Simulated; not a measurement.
# How the atoms of BaAlSiH vibrate

BaAlSiH (space group P3m1, No. 156), with a = 4.269 Å and c = 5.021 Å. Drawn are two of the zone-centre modes. The arrows give direction and relative size of each atom's displacement. Modes computed with LDA by linear response (a plane-wave cutoff of 844 eV and 6 × 6 × 4 k-points).

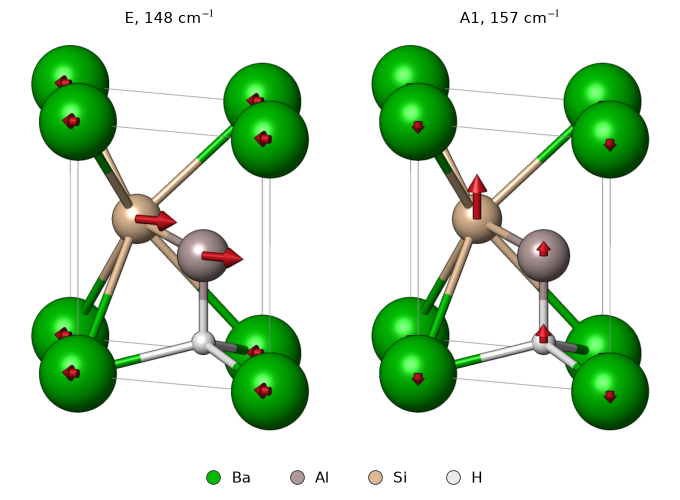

The E mode at 148 cm⁻¹ is twofold, so the motion can also point elsewhere; in it Si has 37 % of the kinetic energy. It is active in infrared absorption and Raman scattering. The A1 mode at 157 cm⁻¹: Si has 68 % of the kinetic energy. It is active in infrared absorption and Raman scattering. For polar vibrations these are the transverse frequencies; the longitudinal partner, which the crystal's own electric field lifts, lies higher.

The structure is taken as given: this run doesn't tell whether it is the form that the compound takes at room conditions.

The run (DFPT phonons and Raman tensors, LDA, BaAlSiH, 4 atoms, k-mesh 6×6×4, cutoff 843.6 eV) took 3 min on 8 threads of Arm Neoverse V2, shared host.
